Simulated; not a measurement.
# Which axis? Three views of Lu₅Si₃

Lu₅Si₃ (space group P6₃/mcm, No. 193); a = 8.123 Å and c = 6.051 Å. Cell and atoms were relaxed with PBEsol.

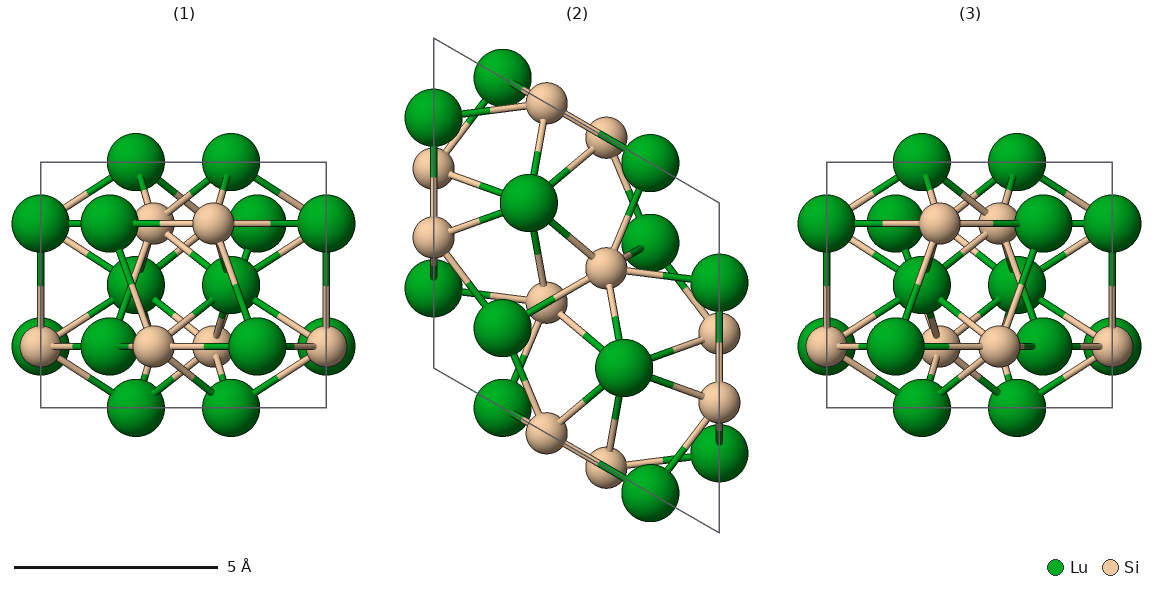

## Questions

1. Which panel looks down c?

## Answers

1. Panel (2). Down c the outline of a hexagonal cell is a rhombus with angles of 60° and 120°, 8.12 Å on a side. The other two show rectangles of 7.03 by 6.05 Å, since a and b make an angle of 120° and so one of them is seen foreshortened.

Atoms that lie behind one another merge in such a view: the 26 balls drawn show at 18 places down a, 18 places down b and 22 places down c.

Whether Lu₅Si₃ takes this structure at room conditions isn't tested here.

Run time: 4 min on 4 threads of Arm Neoverse V1, shared host (cell relaxation, PBEsol, Lu5Si3, 16 atoms, k-mesh 6×6×7, cutoff 420 eV).
